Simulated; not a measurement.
# Ag3Sb: element swaps in one structure, part 3 of 4

Aim: put other elements on the sites of Ag3Sb (Ag → Au, Sb → As), relax each crystal within the symmetry of the start, and see how size, gap and stability follow.

DFT PBEsol, scalar-relativistic, plane waves, PAW. Earlier steps stand in the parts before.

## (6) Coarse relaxation (AsAu3)

Input file input.yaml:

```yaml
crystal:
  lattice:
    - [3.045037878, 0.0, 0.0]
    - [0.0, 4.4056751496, 0.0]
    - [0.0, 0.0, 4.7275513596]
  atoms:
    - { symbol: Au, position: [0.5, 0.0, 0.4952055904] }
    - { symbol: Au, position: [0.0, 0.5, 0.3522978211] }
    - { symbol: Au, position: [0.5, 0.5, 0.83400867] }
    - { symbol: As, position: [0.0, 0.0, -0.0015120815] }
basis:
  ecutwfc: 420
kpoints:
  mp_grid: { grid: [6, 4, 4] }
hamiltonian:
  xc: pbesol
scf:
  occupations: { method: gaussian, width: 0.1 }
output:
  forces: true
  stress: true
  eigenvalues: true
relax:
  adjacent_minimum: "off"
  f_tol: 0.05
  max_steps: 60
  cell: { stress_tol: 0.5 }
```

Launch:

```
$ dft run input.yaml --threads 1 --pin off --max-ram 2560MiB --backend cpu --events-out ev --progress --plain --runs-dir out
```

What it wrote:

```text
Warning: RAYON_NUM_THREADS=1 ignored (pool sized by the plan → 1); use --threads N
Engine: dft, x86_64-unknown-linux-gnu
Pseudopotentials: kind: paw
Pseudopotential: Au, paw, valence charge 19, recommended cutoff 420 eV (normal), Au.paw
Pseudopotential: As, paw, valence charge 15, recommended cutoff 420 eV (normal), As.paw
Functional definition: PBEsol
  exchange = pbesol_x
  correlation = pbesol_c
Crystal: 4 atoms, lattice volume = 63.422 Å³
Basis set: ecut = 420 eV, 1223 PW (Γ), exchange–correlation on 48×60×64 points (8 copies of the dense FFT grid, shifted against one another)
Bands: 44, of which v1, the nominal top of the filled ones, is band 36 counted from 1 (35 counted from 0)
Symmetry: 4 space group operations
Space group: Pmm2 (ITA 25), of the structure as read, at distance tolerance 4.0e-5 Å
k-points: 36 of 96 (time reversal used)
Non-local potential: Au, projectors of the file, l = 0: 3, l = 1: 2, l = 2: 2, l = 3: 1
Non-local potential: As, projectors of the file, l = 0: 2, l = 1: 2, l = 2: 3, l = 3: 1
PAW form: soft (Blöchl's): semilocal exchange-correlation on the pseudo side does not see the compensation charge
PAW frozen core: Au, regenerated for the run's functional, and the local potential with it (the file was generated under x = pbe(κ = 0.804, μ = 0.2195149727645171), c = pbe(β = 0.06672455060314922))
PAW frozen core: As, regenerated for the run's functional, and the local potential with it (the file was generated under x = pbe(κ = 0.804, μ = 0.2195149727645171), c = pbe(β = 0.06672455060314922))
PAW one-centre angular grid: Au, 590 points (default); XC on 64 Gauss nodes
PAW one-centre angular grid: As, 590 points (default); XC on 64 Gauss nodes
Initial density: superposition of atomic densities (neutral atoms: chi_scale 0, normalization atom), corrected by the library's trained network
Initial wavefunctions: pseudopotential atomic-orbital guess
Functional: x = pbesol(κ = 0.804, μ = 0.12345679012345678), c = pbesol(β = 0.046)
SCF iter   1: F=—  HF=-43833.371448 eV  |F-HF|=—  |Δ(HF+E_count)|=         —  Δρ=6.81e-3  dr2=2.61e-2  ethr=1.77e-3  ⟨swp⟩=5.9  Hψ=5393  notcnv=0  defer=17
preconditioner: auto → Kerker (q_TF=auto, 2.787 Å⁻¹)  [metal: Δε(μ)=0.095 eV  Ē_g=10.964 eV  σ=0.100 eV  W_gap=0.48  n_scr=20 (ndim 8)  ℏωp=28.7 eV  f_vac=0.000  D(μ)=0.99/eV (n_scr^D=4)]
SCF iter   2: F=—  HF=-43833.367101 eV  |F-HF|=—  |Δ(HF+E_count)|=   4.35e-3  Δρ=3.32e-3  dr2=6.23e-3  ethr=3.63e-5  ⟨swp⟩=2.4  Hψ=2551  notcnv=0  defer=23
SCF iter   3: F=—  HF=-43833.365564 eV  |F-HF|=—  |Δ(HF+E_count)|=   1.54e-3  Δρ=8.99e-4  dr2=8.72e-4  ethr=8.66e-6  ⟨swp⟩=2.0  Hψ=1977  notcnv=0  defer=23
SCF iter   4: F=—  HF=-43833.365397 eV  |F-HF|=—  |Δ(HF+E_count)|=   1.67e-4  Δρ=2.17e-4  dr2=6.46e-5  ethr=1.21e-6  ⟨swp⟩=2.1  Hψ=2396  notcnv=0  defer=23
SCF iter   5: F=—  HF=-43833.365343 eV  |F-HF|=—  |Δ(HF+E_count)|=   5.41e-5  Δρ=1.25e-4  dr2=1.74e-5  ethr=8.97e-8  ⟨swp⟩=2.1  Hψ=2333  notcnv=0  defer=23
SCF iter   6: F=—  HF=-43833.365338 eV  |F-HF|=—  |Δ(HF+E_count)|=   4.49e-6  Δρ=4.03e-5  dr2=1.26e-6  ethr=2.42e-8  ⟨swp⟩=2.0  Hψ=2363  notcnv=0  defer=23
SCF iter   7: F=—  HF=-43833.365338 eV  |F-HF|=—  |Δ(HF+E_count)|=   2.23e-7  Δρ=1.23e-5  dr2=1.02e-7  ethr=1.75e-9  ⟨swp⟩=2.6  Hψ=2498  notcnv=0  defer=23
SCF iter   8: F=-43833.365338 eV  HF=-43833.365338 eV  |F-HF|=5.86e-9  |Δ(HF+E_count)|=   1.81e-8  Δρ=3.63e-6  dr2=8.61e-9  ethr=1.39e-10  ⟨swp⟩=8.5  Hψ=6358  notcnv=0
SCF 1 converged in 8 iterations: F = -43833.365338 eV  dr2 = 8.61e-9
relax step   1: F+E_penalty+E_count = -43833.36533790 eV  Δ(F+E_penalty+E_count) = +0.000e0 eV  max|allowed force component| = 1.425e0 eV/Å  Δτ_max = 0.0000 Å  P = +19.440 GPa  Ω = 63.422 Å³  (8 SCF iters, dr2 threshold 1.00e-7 eV, accepted)
Crystal: 4 atoms, lattice volume = 72.175 Å³
Basis set: ecut = 420 eV, 1425 PW (Γ), exchange–correlation on 48×60×64 points (8 copies of the dense FFT grid, shifted against one another)
Initial density: handed on by an earlier stage of this run
Initial wavefunctions: those handed on with the density
iter 1 solved again at ethr=5.20e-4 eV; its pass at ethr=3.10e-3 eV (dr2=3.75e-1 eV) is discarded
SCF iter   1: F=—  HF=-43833.828405 eV  |F-HF|=—  |Δ(HF+E_count)|=         —  Δρ=1.48e-2  dr2=3.76e-1  ethr=5.20e-4  ⟨swp⟩=1.4  Hψ=8536  notcnv=0
preconditioner: auto → Resta (q_TF=auto, 2.727 Å⁻¹)  ε∞=8.2  [insulator: Δε(μ)=0.124 eV  Ē_g=10.022 eV  σ=0.100 eV  W_gap=0.55  n_scr=30 (ndim 8)  ℏωp=26.9 eV  f_vac=0.000  D(μ)=0.83/eV (n_scr^D=4)  ε∞_Penn≈8.2]
SCF iter   2: F=—  HF=-43833.750192 eV  |F-HF|=—  |Δ(HF+E_count)|=   7.82e-2  Δρ=6.17e-3  dr2=5.33e-2  ethr=5.20e-4  ⟨swp⟩=2.0  Hψ=1916  notcnv=0
preconditioner: auto → Kerker (q_TF=auto, 2.727 Å⁻¹)  [metal: Δε(μ)=0.052 eV  Ē_g=9.929 eV  σ=0.100 eV  W_gap=0.27  n_scr=30 (ndim 8)  ℏωp=26.9 eV  f_vac=0.000  D(μ)=0.81/eV (n_scr^D=4)]
SCF iter   3: F=—  HF=-43833.738051 eV  |F-HF|=—  |Δ(HF+E_count)|=   1.21e-2  Δρ=2.25e-3  dr2=4.89e-3  ethr=7.40e-5  ⟨swp⟩=2.1  Hψ=2246  notcnv=0
SCF iter   4: F=—  HF=-43833.736551 eV  |F-HF|=—  |Δ(HF+E_count)|=   1.50e-3  Δρ=8.88e-4  dr2=4.70e-4  ethr=6.79e-6  ⟨swp⟩=2.1  Hψ=2567  notcnv=0
SCF iter   5: F=—  HF=-43833.736438 eV  |F-HF|=—  |Δ(HF+E_count)|=   1.13e-4  Δρ=2.23e-4  dr2=5.74e-5  ethr=6.52e-7  ⟨swp⟩=2.5  Hψ=2817  notcnv=0
SCF iter   6: F=—  HF=-43833.736363 eV  |F-HF|=—  |Δ(HF+E_count)|=   7.49e-5  Δρ=5.85e-5  dr2=4.56e-6  ethr=7.98e-8  ⟨swp⟩=2.2  Hψ=2486  notcnv=0
SCF iter   7: F=-43833.736361 eV  HF=-43833.736361 eV  |F-HF|=3.16e-7  |Δ(HF+E_count)|=   1.87e-6  Δρ=2.02e-5  dr2=2.93e-7  ethr=5.56e-10  ⟨swp⟩=6.6  Hψ=7923  notcnv=0
SCF 2 converged in 7 iterations: F = -43833.736361 eV  dr2 = 2.93e-7
relax step   2: F+E_penalty+E_count = -43833.73636065 eV  Δ(F+E_penalty+E_count) = -3.710e-1 eV  max|allowed force component| = 2.277e-1 eV/Å  Δτ_max = 0.0820 Å  P = -4.636 GPa  Ω = 72.175 Å³  energy of the carried Pulay correction = -2.724e-3 eV  (7 SCF iters, dr2 threshold 4.00e-7 eV, accepted)
Crystal: 4 atoms, lattice volume = 70.318 Å³
Basis set: ecut = 420 eV, 1389 PW (Γ), exchange–correlation on 48×60×64 points (8 copies of the dense FFT grid, shifted against one another)
iter 1 solved again at ethr=1.97e-5 eV; its pass at ethr=3.10e-3 eV (dr2=1.42e-2 eV) is discarded
SCF iter   1: F=—  HF=-43833.778689 eV  |F-HF|=—  |Δ(HF+E_count)|=         —  Δρ=2.91e-3  dr2=1.30e-2  ethr=1.97e-5  ⟨swp⟩=1.9  Hψ=7588  notcnv=0
preconditioner: auto → Kerker (q_TF=auto, 2.739 Å⁻¹)  [metal: Δε(μ)=0.038 eV  Ē_g=10.059 eV  σ=0.100 eV  W_gap=0.21  n_scr=20 (ndim 8)  ℏωp=27.3 eV  f_vac=0.000  D(μ)=0.97/eV (n_scr^D=4)]
SCF iter   2: F=—  HF=-43833.776276 eV  |F-HF|=—  |Δ(HF+E_count)|=   2.41e-3  Δρ=1.41e-3  dr2=3.35e-3  ethr=1.81e-5  ⟨swp⟩=1.0  Hψ=1585  notcnv=0
SCF iter   3: F=—  HF=-43833.775527 eV  |F-HF|=—  |Δ(HF+E_count)|=   7.49e-4  Δρ=4.48e-4  dr2=2.90e-4  ethr=4.65e-6  ⟨swp⟩=2.1  Hψ=2326  notcnv=0
SCF iter   4: F=—  HF=-43833.775386 eV  |F-HF|=—  |Δ(HF+E_count)|=   1.41e-4  Δρ=1.57e-4  dr2=3.51e-5  ethr=4.03e-7  ⟨swp⟩=2.0  Hψ=2566  notcnv=0
SCF iter   5: F=—  HF=-43833.775372 eV  |F-HF|=—  |Δ(HF+E_count)|=   1.32e-5  Δρ=6.53e-5  dr2=5.94e-6  ethr=4.87e-8  ⟨swp⟩=2.4  Hψ=2525  notcnv=0
SCF iter   6: F=-43833.775371 eV  HF=-43833.775371 eV  |F-HF|=1.69e-7  |Δ(HF+E_count)|=   1.43e-6  Δρ=1.70e-5  dr2=2.76e-7  ethr=5.56e-10  ⟨swp⟩=4.3  Hψ=7798  notcnv=0
SCF 3 converged in 6 iterations: F = -43833.775371 eV  dr2 = 2.76e-7
relax step   3: F+E_penalty+E_count = -43833.77537086 eV  Δ(F+E_penalty+E_count) = -3.901e-2 eV  max|allowed force component| = 1.177e-1 eV/Å  Δτ_max = 0.0156 Å  P = -1.223 GPa  Ω = 70.318 Å³  energy of the carried Pulay correction = -2.176e-3 eV  (6 SCF iters, dr2 threshold 4.00e-7 eV, accepted)
Crystal: 4 atoms, lattice volume = 69.683 Å³
Basis set: ecut = 420 eV, 1373 PW (Γ), exchange–correlation on 48×60×64 points (8 copies of the dense FFT grid, shifted against one another)
iter 1 solved again at ethr=5.79e-6 eV; its pass at ethr=3.10e-3 eV (dr2=4.17e-3 eV) is discarded
SCF iter   1: F=—  HF=-43833.782918 eV  |F-HF|=—  |Δ(HF+E_count)|=         —  Δρ=2.23e-3  dr2=4.02e-3  ethr=5.79e-6  ⟨swp⟩=2.0  Hψ=7730  notcnv=0
preconditioner: auto → Kerker (q_TF=auto, 2.743 Å⁻¹)  [metal: Δε(μ)=0.042 eV  Ē_g=10.148 eV  σ=0.100 eV  W_gap=0.23  n_scr=22 (ndim 8)  ℏωp=27.4 eV  f_vac=0.000  D(μ)=1.07/eV (n_scr^D=4)]
SCF iter   2: F=—  HF=-43833.782066 eV  |F-HF|=—  |Δ(HF+E_count)|=   8.51e-4  Δρ=1.24e-3  dr2=1.29e-3  ethr=5.58e-6  ⟨swp⟩=1.0  Hψ=1585  notcnv=0
SCF iter   3: F=—  HF=-43833.781701 eV  |F-HF|=—  |Δ(HF+E_count)|=   3.65e-4  Δρ=1.88e-4  dr2=4.52e-5  ethr=1.80e-6  ⟨swp⟩=2.0  Hψ=2450  notcnv=0
SCF iter   4: F=—  HF=-43833.781653 eV  |F-HF|=—  |Δ(HF+E_count)|=   4.87e-5  Δρ=8.43e-5  dr2=7.60e-6  ethr=6.27e-8  ⟨swp⟩=2.0  Hψ=2417  notcnv=0
SCF iter   5: F=—  HF=-43833.781650 eV  |F-HF|=—  |Δ(HF+E_count)|=   2.43e-6  Δρ=3.63e-5  dr2=2.26e-6  ethr=1.06e-8  ⟨swp⟩=2.0  Hψ=1898  notcnv=0
SCF iter   6: F=-43833.781650 eV  HF=-43833.781650 eV  |F-HF|=1.22e-7  |Δ(HF+E_count)|=   5.83e-7  Δρ=1.24e-5  dr2=1.88e-7  ethr=5.56e-10  ⟨swp⟩=3.4  Hψ=6776  notcnv=0
SCF 4 converged in 6 iterations: F = -43833.781650 eV  dr2 = 1.88e-7
relax step   4: F+E_penalty+E_count = -43833.78164959 eV  Δ(F+E_penalty+E_count) = -6.279e-3 eV  max|allowed force component| = 5.143e-2 eV/Å  Δτ_max = 0.0220 Å  P = +0.054 GPa  Ω = 69.683 Å³  energy of the carried Pulay correction = -1.985e-3 eV  (6 SCF iters, dr2 threshold 4.00e-7 eV, accepted)
Crystal: 4 atoms, lattice volume = 69.644 Å³
Basis set: ecut = 420 eV, 1365 PW (Γ), exchange–correlation on 48×60×64 points (8 copies of the dense FFT grid, shifted against one another)
iter 1 solved again at ethr=3.81e-6 eV; its pass at ethr=3.10e-3 eV (dr2=2.75e-3 eV) is discarded
SCF iter   1: F=—  HF=-43833.785952 eV  |F-HF|=—  |Δ(HF+E_count)|=         —  Δρ=2.19e-3  dr2=2.75e-3  ethr=3.81e-6  ⟨swp⟩=2.0  Hψ=7426  notcnv=0
preconditioner: auto → Kerker (q_TF=auto, 2.743 Å⁻¹)  [metal: Δε(μ)=0.040 eV  Ē_g=10.160 eV  σ=0.100 eV  W_gap=0.22  n_scr=22 (ndim 8)  ℏωp=27.4 eV  f_vac=0.000  D(μ)=1.00/eV (n_scr^D=4)]
SCF iter   2: F=—  HF=-43833.785331 eV  |F-HF|=—  |Δ(HF+E_count)|=   6.20e-4  Δρ=1.24e-3  dr2=9.40e-4  ethr=3.81e-6  ⟨swp⟩=1.0  Hψ=1584  notcnv=0
SCF iter   3: F=—  HF=-43833.785046 eV  |F-HF|=—  |Δ(HF+E_count)|=   2.85e-4  Δρ=1.41e-4  dr2=1.42e-5  ethr=1.31e-6  ⟨swp⟩=2.0  Hψ=2224  notcnv=0
SCF iter   4: F=—  HF=-43833.785019 eV  |F-HF|=—  |Δ(HF+E_count)|=   2.78e-5  Δρ=5.89e-5  dr2=3.06e-6  ethr=1.97e-8  ⟨swp⟩=2.1  Hψ=2557  notcnv=0
SCF iter   5: F=—  HF=-43833.785018 eV  |F-HF|=—  |Δ(HF+E_count)|=   5.45e-7  Δρ=1.46e-5  dr2=3.17e-7  ethr=4.26e-9  ⟨swp⟩=2.5  Hψ=2536  notcnv=0
SCF iter   6: F=-43833.785018 eV  HF=-43833.785018 eV  |F-HF|=5.46e-8  |Δ(HF+E_count)|=   5.41e-8  Δρ=4.82e-6  dr2=3.22e-8  ethr=2.30e-10  ⟨swp⟩=4.7  Hψ=6142  notcnv=0
SCF 5 converged in 6 iterations: F = -43833.785018 eV  dr2 = 3.22e-8
relax step   5: F+E_penalty+E_count = -43833.78501802 eV  Δ(F+E_penalty+E_count) = -3.368e-3 eV  max|allowed force component| = 2.263e-2 eV/Å  Δτ_max = 0.0246 Å  P = +0.012 GPa  Ω = 69.644 Å³  energy of the carried Pulay correction = -1.973e-3 eV  (6 SCF iters, dr2 threshold 1.65e-7 eV, accepted)
Basis set: ecut = 420 eV, 1365 PW (Γ), exchange–correlation on 48×64×72 points (8 copies of the dense FFT grid, shifted against one another)
Initial wavefunctions: pseudopotential atomic-orbital guess (no wavefunctions were taken with the density)
iter 1 solved again at ethr=1.86e-8 eV; its pass at ethr=3.10e-3 eV (dr2=1.34e-5 eV) is discarded
SCF iter   1: F=—  HF=-43833.786440 eV  |F-HF|=—  |Δ(HF+E_count)|=         —  Δρ=6.49e-4  dr2=8.30e-6  ethr=1.86e-8  ⟨swp⟩=3.3  Hψ=9330  notcnv=0
preconditioner: auto → Kerker (q_TF=auto, 2.743 Å⁻¹)  [metal: Δε(μ)=0.038 eV  Ē_g=10.161 eV  σ=0.100 eV  W_gap=0.21  n_scr=22 (ndim 8)  ℏωp=27.4 eV  f_vac=0.000  D(μ)=1.00/eV (n_scr^D=4)]
SCF iter   2: F=—  HF=-43833.786582 eV  |F-HF|=—  |Δ(HF+E_count)|=   1.43e-4  Δρ=3.31e-4  dr2=2.24e-6  ethr=1.15e-8  ⟨swp⟩=2.0  Hψ=1764  notcnv=0
SCF iter   3: F=—  HF=-43833.786630 eV  |F-HF|=—  |Δ(HF+E_count)|=   4.79e-5  Δρ=4.78e-5  dr2=6.74e-8  ethr=3.12e-9  ⟨swp⟩=1.6  Hψ=2307  notcnv=0
SCF iter   4: F=—  HF=-43833.786631 eV  |F-HF|=—  |Δ(HF+E_count)|=   1.02e-6  Δρ=3.37e-6  dr2=5.74e-9  ethr=9.35e-11  ⟨swp⟩=2.0  Hψ=2416  notcnv=0
SCF iter   5: F=-43833.786631 eV  HF=-43833.786631 eV  |F-HF|=2.91e-10  |Δ(HF+E_count)|=   1.95e-9  Δρ=1.74e-6  dr2=1.33e-9  ethr=5.56e-12  ⟨swp⟩=4.1  Hψ=4651  notcnv=0
SCF 6 converged in 5 iterations: F = -43833.786631 eV  dr2 = 1.33e-9
relax step   6: F+E_penalty+E_count = -43833.78663135 eV  Δ(F+E_penalty+E_count) = -1.613e-3 eV  max|allowed force component| = 2.253e-2 eV/Å  Δτ_max = 0.0000 Å  P = +0.002 GPa  Ω = 69.644 Å³  stress off target by 3.02e-1 GPa  SCF on the basis re-selected at this cell (its energy is not comparable with the rows above)  (5 SCF iters)
basis re-selected at this cell: Δ(F+E_penalty+E_count) = -1.613e-3 eV, ΔP = -0.011 GPa vs the last step (what re-selecting the basis moved, of the pressure what is left beyond the Pulay correction that the steps carried, after the strain that the cell walked since its last selection, with what the two solves' SCF thresholds leave and, on support functions, any second-order correction that the steps lacked; it is no measure of the basis error at this ecutwfc). The dense FFT grid was sized anew with the basis: this SCF ran on 24×32×36 points, the steps before it on 24×30×32, so part of this shift can come from that change (see relax.cell in the input reference). This SCF's stress stands 3.02e-1 GPa from its target on what of the cell is left free (relax.cell.stress_tol is 5.00e-1 GPa) and its largest allowed force component is 2.25e-2 eV/Å (relax.f_tol is 5.00e-2 eV/Å): within both
SCF converged after 5 iterations
Free energy (F): -43833.786631 eV
Harris-Foulkes:  -43833.786631 eV  (|F-HF|=2.91e-10)
Internal energy: -43833.781608 eV  (E = F + TS)
E sigma→0 (E₀):  -43833.784120 eV
Entropy (-TS):   -0.005023 eV (-1.256 meV/atom)
Fermi energy:    18.612041 eV
--- Per-component energies (eV) ---
  E_band       = -865.054903
  E_kinetic    = 1916.796088
  E_local      = -6680.121555  (includes V_loc(G=0)·N_el)
  E_nonlocal   = -436.130845
  E_hartree    = 3048.245365
  E_xc         = -758.998736
  E_vxc        = -903.701474  (∫ρ·V_xc dr)
  E_paw        = -30489.146276  (= ΣΔE_a)
  E_vpaw       = -858.391308  (= ΣTr[D̂ρ^β])
  E_aug_tail   = 0.004279  (compensation charges beyond the density's cutoff)
  E_ewald      = -10436.324794
  E_core_change = 1.894866  (= ΣΔE_core)
  E_smearing   = -0.005023  (= −TS)
  E_closure    = -0.000000  (closes the sum)
  Σ components = -43833.786631   (vs F -43833.786631, Δ=0.00e0)
--- Forces (eV/Å), atoms counted from 1 ---
  atom   1  Au     0.00000000    -0.00000000    -0.00395668
  atom   2  Au     0.00000000    -0.00000000     0.01686216
  atom   3  Au    -0.00000000    -0.00000000     0.00962115
  atom   4  As     0.00000000    -0.00000000    -0.02253759
  max |Σ_I F_I| component: 1.10e-5 eV/Å
--- Stress (GPa, compression-positive) ---
       -0.069752      -0.000000       0.000000
       -0.000000       0.301752       0.000000
        0.000000       0.000000      -0.227369
  P = ⅓ Tr σ = 0.0015 GPa (0.015 kbar)
--- Band table (eV; the first three rows and the last of 36) ---
  k-point 0: bands = ["-87.1401", "-87.1100", "-86.9875", "-38.6062", "-38.5764", "-38.5423", "-38.5303", "-38.5106", "-38.4689", "-38.3650", "-38.3636", "-38.3241", "-17.8435", "-17.8269", "-17.8235", "-17.8184", "-17.8170", "5.3349", "10.7433", "11.9293", "12.2511", "12.3015", "13.4290", "13.4531", "13.6394", "14.3454", "14.4454", "14.8001", "14.8002", "14.8732", "15.4074", "15.6289", "15.8443", "16.5504", "16.5709", "16.9974", "19.1466", "20.2645", "22.5985", "22.8515", "24.5563", "27.6979", "27.7658", "28.8661"]
  k-point 1: bands = ["-87.1400", "-87.1100", "-86.9876", "-38.6042", "-38.5701", "-38.5328", "-38.5307", "-38.5079", "-38.4699", "-38.3834", "-38.3632", "-38.3258", "-17.8435", "-17.8269", "-17.8234", "-17.8182", "-17.8170", "5.5799", "10.4892", "11.7461", "12.3394", "12.4955", "13.3071", "13.4782", "13.7817", "13.8787", "14.2127", "14.7020", "14.7510", "14.7932", "15.0069", "15.5296", "15.9796", "16.5717", "16.8565", "17.3322", "19.8226", "20.7857", "21.7392", "21.9302", "26.6382", "27.6474", "28.5766", "28.9300"]
  k-point 2: bands = ["-87.1400", "-87.1100", "-86.9876", "-38.6020", "-38.5663", "-38.5354", "-38.5107", "-38.5050", "-38.4711", "-38.4076", "-38.3627", "-38.3276", "-17.8435", "-17.8269", "-17.8233", "-17.8181", "-17.8170", "5.8837", "9.8345", "12.0759", "12.4675", "12.8218", "13.2732", "13.4730", "13.5332", "14.0688", "14.3492", "14.3774", "14.7087", "14.7104", "14.9506", "14.9530", "15.0547", "16.5917", "17.0736", "17.9155", "20.5276", "20.8145", "21.3504", "23.6384", "25.1168", "26.7569", "27.8356", "30.7098"]
  k-point 35: bands = ["-87.1388", "-87.1088", "-86.9867", "-38.6033", "-38.5700", "-38.5655", "-38.5429", "-38.5411", "-38.4731", "-38.3841", "-38.3818", "-38.3400", "-17.8337", "-17.8304", "-17.8215", "-17.8168", "-17.8165", "7.4890", "11.6032", "11.6874", "11.9598", "12.6975", "13.5134", "13.5787", "13.7169", "14.0724", "14.7403", "14.8661", "14.9672", "15.2039", "15.5059", "16.1264", "16.1413", "16.1585", "16.3084", "16.9773", "18.0850", "20.1046", "20.1668", "21.3104", "25.0069", "25.3007", "28.7822", "29.9548"]
--- Relaxed structure (5 steps of the walk, 5 accepted, 1 SCFs on fresh bases) ---
  F+E_penalty+E_count = -43833.78663135 eV   max|allowed force component| = 2.253e-2 eV/Å   (the final SCF, on the basis selected at the relaxed cell)
  cell:  # Å, volume = 69.6440 Å³
    - [3.1151971983710194, -7.695689403148274e-18, -8.396060963996079e-18]
    - [-1.1134412418133606e-17, 4.606254892069184, -3.1401652740448633e-34]
    - [-1.303524324357326e-17, -3.3695840266451172e-34, 4.853448084667106]
  atoms:
    - { symbol: Au, position: [0.5, -3.4646709500573114e-34, 0.48312103512674015] }
    - { symbol: Au, position: [4.4621677091176264e-21, 0.5, 0.3522460458626407] }
    - { symbol: Au, position: [0.5, 0.5, 0.8563955226572071] }
    - { symbol: As, position: [8.834251904371712e-19, -4.788547969994074e-34, -0.011762603646587745] }
```

It took 24 s on 1 thread of Intel Xeon 6975P-C (Granite Rapids), shared host; peak memory 0.43 GiB.

Relaxation path:

```csv
step,E - E(step 1) (eV/cell),largest force component (eV/Å),pressure (GPa),volume (Å³)
1,0.0000,1.4249,19.44,63.42
2,-0.3710,0.2277,-4.64,72.17
3,-0.4100,0.1177,-1.22,70.32
4,-0.4163,0.0514,0.05,69.68
5,-0.4197,0.0226,0.01,69.64
6,-0.4213,0.0225,0.00,69.64
```

Step 1 is the start. Step 6 repeats the geometry before it on a plane-wave basis chosen anew for that cell, so its energy need not be comparable with the rows above.

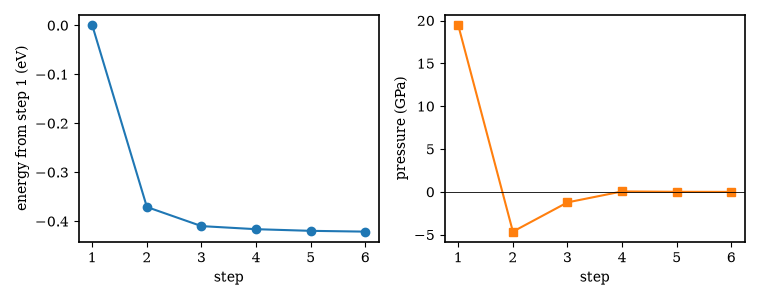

Energy and pressure along the relaxation.

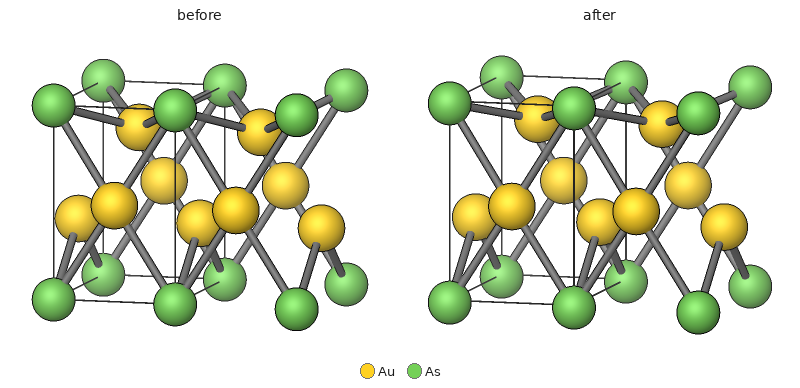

The structure before (left) and after (right) the relaxation, drawn at the same scale.

|  | before | after | change |
| --- | --- | --- | --- |
| a (Å) | 3.045 | 3.115 | +2.3 % |
| b (Å) | 4.406 | 4.606 | +4.6 % |
| c (Å) | 4.728 | 4.853 | +2.7 % |
| volume (Å³/atom) | 15.86 | 17.41 | +9.8 % |
| shortest distance (Å) | 2.724 | 2.852 | +4.7 % |
| space group (0.01 Å) | Pmm2 | Pmm2 | same |

The run keeps the 4 symmetry operations of the start, so it could not have lowered the symmetry.

(Part 3 of 4 ends here.)
